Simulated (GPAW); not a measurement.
# The band structure of CsH with and without spin–orbit coupling

CsH, cubic, space group Fm3̄m (No. 225); a = 6.376 Å. Bands by LDA in GPAW; spin–orbit coupling was added to the finished states, not iterated to self-consistency. Each panel has its zero at its own valence-band top.

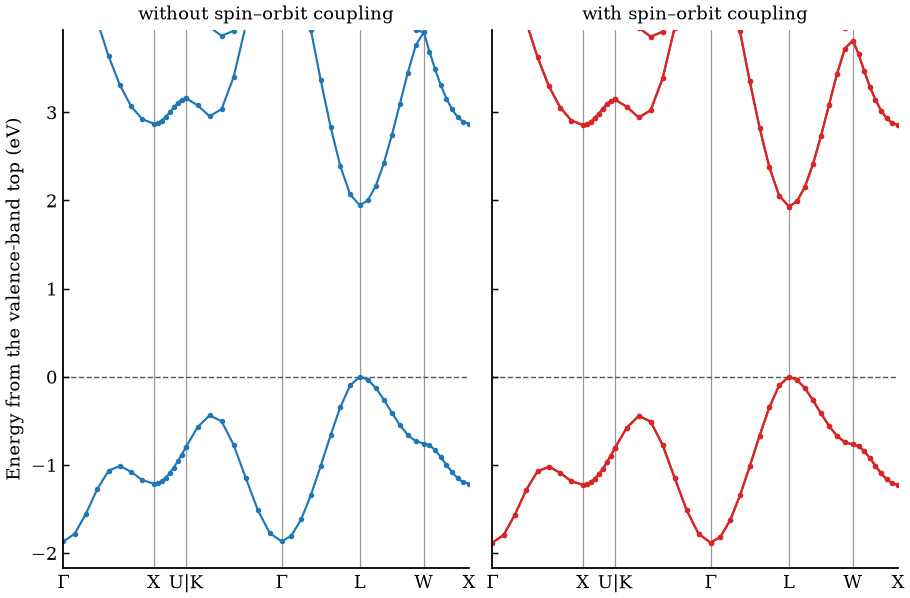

With spin–orbit coupling the gap on this path goes from 1.95 to 1.93 eV.

Unless a measurement is named, the values are calculated.

Wall times in the study that this comes from, which may hold more runs than are used here (GPAW, LDA, CsH, 2 atoms, cutoff 600 eV), all on 4 MPI ranks of Arm Neoverse V2, shared host:

| run | k-mesh | wall time |
| --- | --- | --- |
| SCF | 6×6×6 | 4.2 s |
| bands | – | 7 s |

Each time is that of one step. Some steps read the files of earlier runs, which need not all be listed here.
